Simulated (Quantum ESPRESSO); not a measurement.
# Phonons of ZrN with LDA and PBE

ZrN, cubic, space group Fm3̄m (No. 225). Each set was computed in Quantum ESPRESSO at the lattice constants that its functional gives at zero pressure. Both runs share their settings: phonons by linear response on a 3 × 3 × 3 mesh of wavevectors (a plane-wave cutoff of 1143 eV and 9 × 9 × 9 k-points).

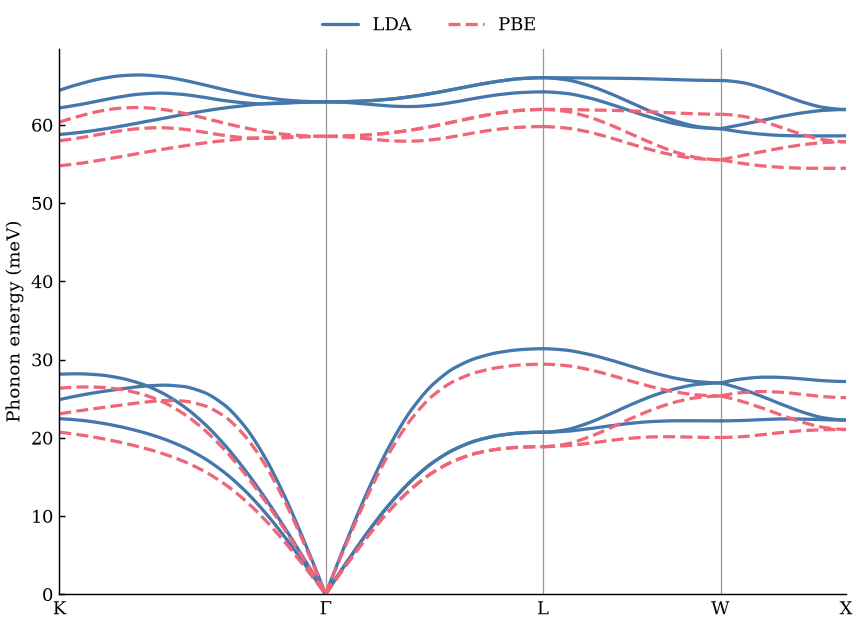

| functional | lattice constants | highest frequency on the path |
| --- | --- | --- |
| LDA | a = 4.526 Å | 66.4 meV |
| PBE | a = 4.596 Å | 62.2 meV |

The larger the cell, the lower the top of the spectrum: from LDA to PBE the volume grows by 4.7 % and the highest frequency falls by 6.3 %.

Wall times in the study that this comes from, which may hold more runs than are used here (ZrN, 2 atoms, k-mesh 9×9×9, cutoff 1142.9 eV), on shared hosts:

| program | run | level | q-mesh | hardware | wall time |
| --- | --- | --- | --- | --- | --- |
| Quantum ESPRESSO's pw.x | SCF | LDA | – | 8 MPI ranks of Arm Neoverse N1 | 6.9 s |
| Quantum ESPRESSO's ph.x | phonons by linear response | LDA | 3×3×3 | 8 MPI ranks of Arm Neoverse N1 | 12 min |
| Quantum ESPRESSO's epw.x | Wannier functions and couplings on the coarse meshes | LDA | 3×3×3 | 8 MPI ranks of Arm Neoverse N1 | 36 min |
| Quantum ESPRESSO's pw.x | SCF | PBE | – | 8 MPI ranks of Arm Neoverse V2 | 4.3 s |
| Quantum ESPRESSO's ph.x | phonons by linear response | PBE | 3×3×3 | 8 MPI ranks of Arm Neoverse V2 | 6.1 min |
| Quantum ESPRESSO's epw.x | Wannier functions and couplings on the coarse meshes | PBE | 3×3×3 | 8 MPI ranks of Arm Neoverse V2 | 10 min |

Each time is that of one step. Some steps read the files of earlier runs, which need not all be listed here.

[This study's Quantum ESPRESSO runs used version 7.5.]
